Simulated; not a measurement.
# PbS: the dielectric function

Galena (PbS) in the cubic space group Fm3̄m, with a = 5.931 Å. The response was computed with PBE, from independent transitions between the bands, on a mesh of 14 × 14 × 14 k-points, with Gaussian lines of 0.25 eV full width.

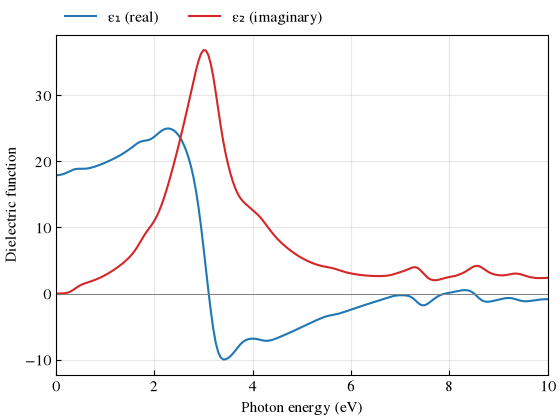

With the ions held still, the dielectric constant at zero frequency is 17.91; its root, 4.23, is the refractive index between the lattice vibrations and the gap. ε₂ is largest at 3.0 eV, where it reaches 36.8. ε₁ first turns negative at 3.1 eV. The smallest vertical gap on the mesh is 0.36 eV.

Local fields are left out. Two errors of the gap work against each other: PBE as a rule makes it too small, and leaving out spin–orbit coupling, which is sizeable for Pb, as a rule makes it too large.

Cost of the run (SCF and optical response, PBE, PbS, 2 atoms, k-mesh 7×7×7, cutoff 420 eV, dense mesh 14×14×14): 8.8 s of wall time on 4 threads of Arm Neoverse V2, shared host.
